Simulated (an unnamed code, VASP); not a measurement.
**CdSe: VASP beside the unnamed code**

One calculation is typed for both programs; each brings its own data sets and cutoff. How far apart do they land?

Program: the unnamed code. Level of theory: plane waves, with VASP 6.6.1 beside it; single point at PBEsol and single point at LDA. Results are calculated unless marked as measured.

## 1. Set-up

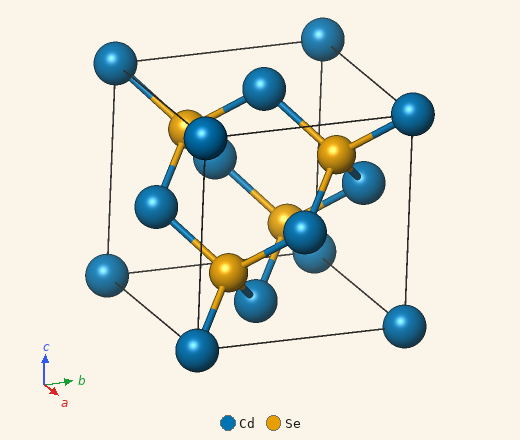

Start, viewed slightly off an axis; cadmium blue, selenium orange. This picture shows the conventional cell, with its axes. Bonds to atoms that aren't drawn are left out. Some periodic images of atoms are drawn too.

## 2. VASP: single point, PBEsol

A single point gives forces, pressure and levels at one fixed geometry, so differences don't come from the geometry; what else differs is listed under the comparison.

Lines of VASP's logs that name or quote its potential files are left out.

The input, INCAR:

```
SYSTEM = CdSe
PREC = Accurate
ENCUT = 400
EDIFF = 1E-05
NELM = 100
ISMEAR = 0
SIGMA = 0.05
LREAL = .FALSE.
ALGO = Normal
GGA = PS
NBANDS = 15
LORBIT = 11
LWAVE = .FALSE.
LCHARG = .FALSE.
KPAR = 4
```

The input, POSCAR:

```
CdSe
1.0
    0.0000000000      3.0702711986      3.0702711986
    3.0702711986      0.0000000000      3.0702711986
    3.0702711986      3.0702711986      0.0000000000
Cd Se
1 1
Direct
    0.0000000000      0.0000000000      0.0000000000
    0.2500000000      0.2500000000      0.2500000000
```

The input, KPOINTS:

```
Automatic mesh
0
Gamma
6 6 6
0 0 0
```

PAW data sets: Cd and Se (PBE family, release 64).

Started as:

```sh
$ mpirun -np 4 vasp_std
```

Numbers of over 12 decimals in the logs are rounded to 6 here.

Output:

```text
[banner, memory and clock lines left out]
running    4 mpi-ranks, on    1 nodes
 distrk:  each k-point on    1 cores,    4 groups
 distr:  one band on    1 cores,    1 groups

 POSCAR found type information on POSCAR CdSe
 POSCAR found :  2 types and       2 ions
|                                                                             |
|               ----> ADVICE to this user running VASP <----                  |
|                                                                             |
|     You enforced a specific xc type in the INCAR file but a different       |
|     [... a line on the potential file left out ...]
|     I HOPE YOU KNOW WHAT YOU ARE DOING!                                     |
|                                                                             |

 LDA part: xc-table for (Slater+PW92), standard interpolation
 POSCAR, INCAR and KPOINTS ok, starting setup
 FFT: planning ... GRIDC
 FFT: planning ... GRID_SOFT
 FFT: planning ... GRID
 WAVECAR not read
 entering main loop
       N       E                     dE             d eps       ncg     rms          rms(c)
DAV:   1     0.912482268699E+02    0.91248E+02   -0.76438E+03   480   0.877E+02
DAV:   2    -0.328900981572E+01   -0.94537E+02   -0.91076E+02   578   0.240E+02
DAV:   3    -0.653952321553E+01   -0.32505E+01   -0.32458E+01   564   0.471E+01
DAV:   4    -0.655193767591E+01   -0.12414E-01   -0.12414E-01   599   0.280E+00
DAV:   5    -0.655201827289E+01   -0.80597E-04   -0.80597E-04   599   0.197E-01    0.563E+00
DAV:   6    -0.619062784797E+01    0.36139E+00   -0.60424E-01   676   0.102E+01    0.458E+00
DAV:   7    -0.616758417946E+01    0.23044E-01   -0.13049E-01   508   0.257E+00    0.210E+00
DAV:   8    -0.616619191750E+01    0.13923E-02   -0.12841E-02   578   0.146E+00    0.215E-01
DAV:   9    -0.616609506452E+01    0.96853E-04   -0.14806E-03   536   0.527E-01    0.435E-02
DAV:  10    -0.616611723051E+01   -0.22166E-04   -0.16161E-04   557   0.173E-01    0.389E-02
DAV:  11    -0.616614357710E+01   -0.26347E-04   -0.47645E-05   501   0.513E-02    0.168E-02
DAV:  12    -0.616614295149E+01    0.62561E-06   -0.19886E-06   429   0.193E-02
   1 F= -.61661430E+01 E0= -.61661430E+01  d E =-.864163E-11
```

Parts of OUTCAR (step 2):

```text
ion  position               nearest neighbor table
   1  0.000  0.000  0.000-   2 2.66   2 2.66   2 2.66   2 2.66
   2  0.250  0.250  0.250-   1 2.66   1 2.66   1 2.66   1 2.66

  LATTYP: Found a face centered cubic cell.
 ALAT       =     6.1405423972

 Subroutine GETGRP returns: Found 24 space group operations
 (whereof 24 operations were pure point group operations)

The static configuration has the point symmetry T_d .

 Found     16 irreducible k-points:

   k-points           NKPTS =     16   k-points in BZ     NKDIM =     16   number of bands    NBANDS=     15

   dimension x,y,z NGX =    28 NGY =   28 NGZ =   28
   dimension x,y,z NGXF=    56 NGYF=   56 NGZF=   56

   ENCUT  =  400.0 eV  29.40 Ry    5.42 a.u.   7.08  7.08  7.08*2*pi/ulx,y,z

   NELECT =      18.0000    total number of electrons

 k-points in reciprocal lattice and weights: Automatic mesh
   0.00000000  0.00000000  0.00000000       0.005
   0.16666667  0.00000000  0.00000000       0.037
   0.33333333  0.00000000  0.00000000       0.037
   0.50000000  0.00000000  0.00000000       0.019
   0.16666667  0.16666667  0.00000000       0.028
   0.33333333  0.16666667  0.00000000       0.111
   0.50000000  0.16666667  0.00000000       0.111
  -0.33333333  0.16666667  0.00000000       0.111
  -0.16666667  0.16666667  0.00000000       0.056
[...]
-0.33333333  0.33333333  0.16666667       0.111
  -0.33333333  0.50000000  0.16666667       0.056

 average (electrostatic) potential at core
       1 -40.0529       2 -56.5908

 E-fermi :   0.8104

 k-point     1 :       0.0000    0.0000    0.0000
  band No.  band energies     occupation
    ...
      5      -6.8761      2.00000
      6      -6.8761      2.00000
      7       0.5938      2.00000
      8       0.5938      2.00000
      9       0.5938      2.00000
     10       1.0161      0.00000
     11       6.4434      0.00000
     12       6.4434      0.00000
     13       6.4434      0.00000
     14      10.0714      0.00000
    ...

 k-point     2 :       0.1667    0.0000    0.0000
  band No.  band energies     occupation
    ...
      5      -6.8767      2.00000
      6      -6.8767      2.00000
      7      -1.1200      2.00000
      8       0.3921      2.00000
      9       0.3921      2.00000
     10       2.3580      0.00000
     11       6.1769      0.00000
     12       6.7584      0.00000
     13       6.7584      0.00000
     14      10.6051      0.00000
    ...

 k-point     3 :       0.3333    0.0000    0.0000
  band No.  band energies     occupation
    ...
      5      -6.8671      2.00000
      6      -6.8606      2.00000
      7      -2.8671      2.00000
      8       0.0356      2.00000
      9       0.0356      2.00000
     10       2.8555      0.00000
     11       6.9789      0.00000
     12       7.0022      0.00000
     13       7.0022      0.00000
     14      10.2171      0.00000
    ...

  Total       -0.5281643     -0.5281643     -0.5281643      0.0000000      0.0000000      0.0000000
  in kB      -14.6190578    -14.6190578    -14.6190578      0.0000000      0.0000000      0.0000000
  external PRESSURE =     -14.6190578 kB  Pullay stress =       0.0000000 kB

  energy-cutoff  :      400.00
  volume of cell :       57.88
      direct lattice vectors                 reciprocal lattice vectors
     0.000000000  3.070271199  3.070271199    -0.162852063  0.162852063  0.162852063
     3.070271199  0.000000000  3.070271199     0.162852063 -0.162852063  0.162852063
     3.070271199  3.070271199  0.000000000     0.162852063  0.162852063 -0.162852063

 POSITION                                       TOTAL-FORCE (eV/Angst)
 -----------------------------------------------------------------------------------
      0.00000      0.00000      0.00000        -0.000000     -0.000000     -0.000000
      1.53514      1.53514      1.53514         0.000000      0.000000      0.000000
 -----------------------------------------------------------------------------------
    total drift:                               -0.000001     -0.000001     -0.000001

  FREE ENERGIE OF THE ION-ELECTRON SYSTEM (eV)
  ---------------------------------------------------
  free  energy   TOTEN  =        -6.1661429515 eV

  energy  without entropy=       -6.1661429515  energy(sigma->0) =       -6.16614295

 total charge
# of ion       s       p       d       tot
------------------------------------------
    1        0.444   0.302   9.546  10.292
    2        1.446   2.364   0.021   3.831
--------------------------------------------------
tot          1.890   2.666   9.567  14.123

[... 3 further parts left out ...]
```

The run ends at a pressure of -1.46 GPa.

## 3. The unnamed code: single point, PBEsol

The unnamed code runs on its default PAW (the set named soft_2) files.

The same cell, functional, mesh and smearing now go to the unnamed code, which takes its cutoff from its data sets.

The input, input.yaml:

```yaml
crystal:
  lattice:
    - [0.0, 3.0702711986, 3.0702711986]
    - [3.0702711986, 0.0, 3.0702711986]
    - [3.0702711986, 3.0702711986, 0.0]
  atoms:
    - { symbol: Cd, position: [0.0, 0.0, 0.0] }
    - { symbol: Se, position: [0.25, 0.25, 0.25] }
hamiltonian:
  xc: pbesol
  pseudopotentials: { kind: paw }
kpoints:
  mp_grid: { grid: [6, 6, 6] }
scf:
  occupations: { method: gaussian, width: 0.05 }
  n_extra_bands: 4
output:
  forces: true
  stress: true
  eigenvalues: true
```

Started as:

```sh
$ dft run input.yaml --threads 2 --pin off --max-ram 4608MiB --backend cpu --events-out ev --progress --plain --runs-dir out
```

Output:

```text
scf.n_extra_bands = 4 over 18 filled bands (N_el = 36.0): the run solves 22 bands
Engine: dft, aarch64-unknown-linux-gnu
Pseudopotentials: kind: paw
Pseudopotential: Cd, paw, valence charge 20, recommended cutoff 420 eV (normal), Cd.paw
Pseudopotential: Se, paw, valence charge 16, recommended cutoff 420 eV (normal), Se.paw
Functional definition: PBEsol
  exchange = pbesol_x
  correlation = pbesol_c
Crystal: 2 atoms, lattice volume = 57.884 Å³
Basis set: ecut = 420 eV, 1139 PW (Γ), exchange–correlation on 60×60×60 points (8 copies of the dense FFT grid, shifted against one another)
Bands: 22, of which v1, the nominal top of the filled ones, is band 18 counted from 1 (17 counted from 0)
Symmetry: 24 space group operations
Space group: F-43m (ITA 216), of the structure as read, at distance tolerance 3.9e-5 Å
k-points: 16 of 216 (time reversal used)
Non-local potential: Cd, projectors of the file, l = 0: 3, l = 1: 2, l = 2: 2, l = 3: 1
Non-local potential: Se, projectors of the file, l = 0: 2, l = 1: 2, l = 2: 3, l = 3: 1
PAW form: soft (Blöchl's): semilocal exchange-correlation on the pseudo side does not see the compensation charge
PAW frozen core: Cd, regenerated for the run's functional, and the local potential with it (the file was generated under x = pbe(κ = 0.804, μ = 0.219515), c = pbe(β = 0.066725))
PAW frozen core: Se, regenerated for the run's functional, and the local potential with it (the file was generated under x = pbe(κ = 0.804, μ = 0.219515), c = pbe(β = 0.066725))
PAW one-centre angular grid: Cd, 590 points (default); XC on 64 Gauss nodes
PAW one-centre angular grid: Se, 590 points (default); XC on 64 Gauss nodes
Initial density: superposition of atomic densities (neutral atoms: chi_scale 0, normalization atom), corrected by the library's trained network
Initial wavefunctions: pseudopotential atomic-orbital guess
Functional: x = pbesol(κ = 0.804, μ = 0.123457), c = pbesol(β = 0.046)
SCF iter   1: F=—  HF=-13609.400809 eV  |F-HF|=—  |Δ(HF+E_count)|=         —  Δρ=4.23e-3  dr2=1.28e-2  ethr=1.77e-3  ⟨swp⟩=5.9  Hψ=1502  notcnv=0
preconditioner: auto → none  [insulator: Δε(μ)=0.380 eV  Ē_g=11.889 eV  σ=0.050 eV  W_gap=1.00  n_scr=14 (ndim 8)  ℏωp=20.7 eV  f_vac=0.215  D(μ)=0.00/eV (n_scr^D=0)  ε∞_Penn≈4.0]
SCF iter   2: F=—  HF=-13609.397301 eV  |F-HF|=—  |Δ(HF+E_count)|=   3.51e-3  Δρ=1.04e-3  dr2=2.66e-4  ethr=3.55e-5  ⟨swp⟩=2.0  Hψ=688  notcnv=0
SCF iter   3: F=—  HF=-13609.397321 eV  |F-HF|=—  |Δ(HF+E_count)|=   2.00e-5  Δρ=4.69e-4  dr2=7.28e-5  ethr=7.39e-7  ⟨swp⟩=2.0  Hψ=575  notcnv=0
SCF iter   4: F=—  HF=-13609.397354 eV  |F-HF|=—  |Δ(HF+E_count)|=   3.32e-5  Δρ=1.89e-4  dr2=1.51e-5  ethr=2.02e-7  ⟨swp⟩=1.9  Hψ=380  notcnv=0
SCF iter   5: F=—  HF=-13609.397359 eV  |F-HF|=—  |Δ(HF+E_count)|=   5.35e-6  Δρ=3.84e-5  dr2=6.05e-7  ethr=4.20e-8  ⟨swp⟩=2.8  Hψ=558  notcnv=0
SCF iter   6: F=-13609.397360 eV  HF=-13609.397360 eV  |F-HF|=2.74e-9  |Δ(HF+E_count)|=   3.44e-7  Δρ=4.36e-6  dr2=9.15e-9  ethr=2.78e-10  ⟨swp⟩=5.1  Hψ=1496  notcnv=0
SCF 1 converged in 6 iterations: F = -13609.397360 eV  dr2 = 9.15e-9
  greatest PAW one-centre occupation: 1.000 electrons in one spin orbital (limit 2), on the Cd atom at site 0 (counted from 0), in its partial waves of l = 0
SCF converged after 6 iterations
Free energy (F): -13609.397360 eV
Harris-Foulkes:  -13609.397360 eV  (|F-HF|=2.74e-9)
Internal energy: -13609.397360 eV  (E = F + TS)
E sigma→0 (E₀):  -13609.397360 eV
Fermi energy:    7.156456 eV
--- Per-component energies (eV) ---
  E_band       = -906.791467
  E_kinetic    = 622.888611
  E_local      = -6445.325218  (includes V_loc(G=0)·N_el)
  E_nonlocal   = -555.949194
  E_hartree    = 3056.074090
  E_xc         = -278.150784
  E_vxc        = -318.291370  (∫ρ·V_xc dr)
  E_paw        = -5881.998305  (= ΣΔE_a)
  E_vpaw       = -322.266539  (= ΣTr[D̂ρ^β])
  E_aug_tail   = -0.000616  (compensation charges beyond the density's cutoff)
  E_ewald      = -4128.286353
  E_core_change = 1.350410  (= ΣΔE_core)
  E_smearing   = -0.000000  (= −TS)
  E_closure    = -0.000000  (closes the sum)
  Σ components = -13609.397360   (vs F -13609.397360, Δ=0.00e0)
--- Forces (eV/Å), atoms counted from 1 ---
  atom   1  Cd     0.00000000    -0.00000000     0.00000000
  atom   2  Se    -0.00000000     0.00000000     0.00000000
  max |Σ_I F_I| component: 7.86e-17 eV/Å
--- Stress (GPa, compression-positive) ---
       -1.394721       0.000000      -0.000000
       -0.000000      -1.394721       0.000000
       -0.000000       0.000000      -1.394721
  P = ⅓ Tr σ = -1.3947 GPa (-13.947 kbar)
--- Band table (eV; the first three rows and the last of 16) ---
  k-point 0: bands = [... 14 lower, -0.5252, 6.9418, 6.9418, 6.9418, 7.3648, 12.8051, 12.8051, 12.8051]
  k-point 1: bands = [... 14 lower, -0.5260, 5.2338, 6.7409, 6.7409, 8.7044, 12.5265, 13.1188, 13.1188]
  k-point 2: bands = [... 14 lower, -0.5099, 3.4903, 6.3855, 6.3855, 9.2077, 13.3115, 13.3640, 13.3640]
  k-point 15: bands = [... 14 lower, -0.1052, 3.0188, 4.8780, 4.8971, 11.2078, 11.4333, 14.3388, 14.8085]
```

The job ended after 1.9 s (2 threads of Arm Neoverse N1, shared host; peak memory 0.31 GiB; 3.4 s of CPU time).

The run ends at a pressure of -1.39 GPa.

## 4. Comparison

Known differences besides the PAW data sets themselves: the data sets hold 36 valence electrons in the unnamed code (default PAW (the set named soft_2) files) and 18 in VASP; the cutoff is 420 eV in the unnamed code and 400 eV in VASP; the unnamed code makes its cores anew for this functional, VASP keeps those of its PBE data sets; VASP leaves aspherical gradient terms in its spheres out (LASPH is not set), the unnamed code keeps them. Total energies have different zeros and are not compared.

The two programs side by side:

```
              quantity  unnamed  VASP  difference
        pressure (GPa)   -1.39  -1.46       +0.07
gap on the k mesh (eV)   0.423  0.422      +0.001
```

The unnamed code's pressure holds a Pulay correction of 0.02 GPa; VASP's holds none.

## 5. Looking for the cause

An all-electron run, which needs no data sets, serves as referee.

```
                              run  difference in gap on the k mesh (eV)
                         as above                                7.1e-4
The unnamed code's all-electron LAPW method                                0.0012
```

The further unnamed-code run took 13 s on 2 threads of Arm Neoverse N1, shared host.

## 6. VASP: single point, LDA

With cell and atoms fixed, the geometry can't cause a difference; cores, projectors, grids and the points listed under the comparison can. The cell compared in this pair holds 55.49 Å³, against 57.88 Å³ for the pair before.

The input asks for a relaxation, which ended at its first step since no free force or stress exceeded the threshold; so it serves as a single point.

The input, INCAR:

```
SYSTEM = CdSe
PREC = Accurate
ENCUT = 500
EDIFF = 1E-06
NELM = 100
ISMEAR = 0
SIGMA = 0.03
LREAL = .FALSE.
ALGO = Normal
GGA = CA
NBANDS = 15
LORBIT = 11
LWAVE = .FALSE.
LCHARG = .FALSE.
KPAR = 4
IBRION = 2
NSW = 30
ISIF = 4
EDIFFG = -0.01
```

The input, POSCAR:

```
CdSe
1.0
    0.0000000000      3.0273879071      3.0273879071
    3.0273879071      0.0000000000      3.0273879071
    3.0273879071      3.0273879071      0.0000000000
Cd Se
1 1
Direct
    0.0000000000      0.0000000000      0.0000000000
    0.2500000000      0.2500000000      0.2500000000
```

KPOINTS is that of step 2.

PAW data sets: Cd and Se (LDA family, release 64).

Started as:

```sh
$ mpirun -np 4 vasp_std
```

Output:

```text
[banner, memory and clock lines left out]
running    4 mpi-ranks, on    1 nodes
[...]
LDA part: xc-table for (Slater(with rela. corr.)+CA(PZ))
 , standard interpolation
 POSCAR, INCAR and KPOINTS ok, starting setup
[...]
entering main loop
       N       E                     dE             d eps       ncg     rms          rms(c)
DAV:   1     0.989581007956E+02    0.98958E+02   -0.84615E+03   496   0.102E+03
DAV:   2    -0.331321233210E+01   -0.10227E+03   -0.97103E+02   564   0.254E+02
DAV:   3    -0.711268706178E+01   -0.37995E+01   -0.37917E+01   543   0.501E+01
DAV:   4    -0.712887476924E+01   -0.16188E-01   -0.16187E-01   655   0.336E+00
[...]
DAV:  10    -0.675489406028E+01    0.17608E-04   -0.14011E-04   578   0.172E-01    0.341E-02
DAV:  11    -0.675489889736E+01   -0.48371E-05   -0.17932E-05   550   0.375E-02    0.125E-02
DAV:  12    -0.675489843632E+01    0.46104E-06   -0.18206E-06   430   0.204E-02
   1 F= -.67548984E+01 E0= -.67548984E+01  d E =-.675490E+01
[...]
reached required accuracy - stopping structural energy minimisation
```

Hardware: 4 MPI ranks of Intel Xeon 6975P-C (Granite Rapids), shared host.

From OUTCAR (step 6):

```text
  Total       -0.2867104     -0.2867104     -0.2867104      0.0000000      0.0000000      0.0000000
  in kB       -8.2778924     -8.2778924     -8.2778924      0.0000000      0.0000000      0.0000000
  external PRESSURE =      -8.2778924 kB  Pullay stress =       0.0000000 kB

 POSITION                                       TOTAL-FORCE (eV/Angst)
 -----------------------------------------------------------------------------------
      0.00000      0.00000      0.00000        -0.000000     -0.000000     -0.000000
      1.51369      1.51369      1.51369         0.000000      0.000000      0.000000
 -----------------------------------------------------------------------------------
    total drift:                                0.000000      0.000000     -0.000000

  FREE ENERGIE OF THE ION-ELECTRON SYSTEM (eV)
  ---------------------------------------------------
  free  energy   TOTEN  =        -6.7548984363 eV

  energy  without entropy=       -6.7548984363  energy(sigma->0) =       -6.75489844

 reached required accuracy - stopping structural energy minimisation

[... 1 part as in an earlier step ...]

[... 2 further parts left out ...]
[key lines of the parts left out:]
E-fermi :   1.1265
```

## 7. The unnamed code: single point, LDA

The same cell, functional (in two slightly different forms), mesh and smearing now go to the unnamed code, which takes its cutoff from its data sets.

The cell is a member of a volume series, scaled by 1.015 from a relaxed one, so a pressure remains.

input.yaml, the sections that differ from step 3:

```yaml
crystal:
  lattice:
    - [0.0, 3.02738791, 3.02738791]
    - [3.02738791, 0.0, 3.02738791]
    - [3.02738791, 3.02738791, 0.0]
  atoms:
    - { symbol: Cd, position: [0.0, 0.0, 0.0] }
    - { symbol: Se, position: [0.25, 0.25, 0.25] }
hamiltonian:
  xc: lda
  pseudopotentials: { kind: paw }
scf:
  occupations: { method: gaussian, width: 0.03 }
  n_extra_bands: 4
# kpoints, output: as in step 3
```

Started as:

```sh
$ dft run input.yaml --threads 2 --pin off --max-ram 4608MiB --backend cpu --events-out ev --progress --plain --runs-dir out
```

Output:

```text
[...]
Crystal: 2 atoms, lattice volume = 55.492 Å³
Basis set: ecut = 420 eV, 1067 PW (Γ)
Bands: 22, of which v1, the nominal top of the filled ones, is band 18 counted from 1 (17 counted from 0)
Symmetry: 24 space group operations
[...]
k-points: 16 of 216 (time reversal used)
[...]
--- Band table (eV; the first three rows and the last of 16) ---
  k-point 0: bands = [... 14 lower, -0.2303, 7.3582, 7.3582, 7.3582, 7.7130, 13.1656, 13.1656, 13.1656]
  k-point 1: bands = [... 14 lower, -0.2315, 5.5514, 7.1385, 7.1385, 9.0964, 12.9034, 13.4968, 13.4968]
  k-point 2: bands = [... 14 lower, -0.2203, 3.7019, 6.7520, 6.7520, 9.5703, 13.7508, 13.7522, 13.7522]
  k-point 15: bands = [... 14 lower, 0.2356, 3.1951, 5.1306, 5.1332, 11.5418, 11.8906, 14.7894, 15.2319]
[key lines of the parts left out:]
SCF converged after 6 iterations
Free energy (F): -13502.226421 eV
Fermi energy:    7.537001 eV
P = ⅓ Tr σ = -1.2740 GPa (-12.740 kbar)
```

Wall time 1.8 s (2 threads); peak memory 0.3 GiB.

The run ends at a pressure of -1.27 GPa.

## 8. Side by side

What differs besides the data sets and the points named for the pairs above, as far as they apply: the two LDA forms differ slightly; the cutoff is 420 eV in the unnamed code and 500 eV in VASP; the unnamed code makes its cores anew for this functional, VASP keeps those of its LDA data sets. Total energies have different zeros and are not compared.

The two programs side by side:

```
              quantity  unnamed  VASP  difference
        pressure (GPa)   -1.27  -0.83       -0.45
gap on the k mesh (eV)   0.355  0.388      -0.033
```

(Part 1 of 2 ends here.)

[Lines on the potential files, build, host, timing and source positions are cut from VASP's logs without a mark.]

[Logs are printed without paths, hosts, clocks, repeated set-up lines and the standing remarks that a program may print on its own settings, such as how far it seeks lower states.]

[Hosts, paths, dates, database ids (printed as entryN), source tags and the programs' standing remarks are cut or masked in the printed files.]
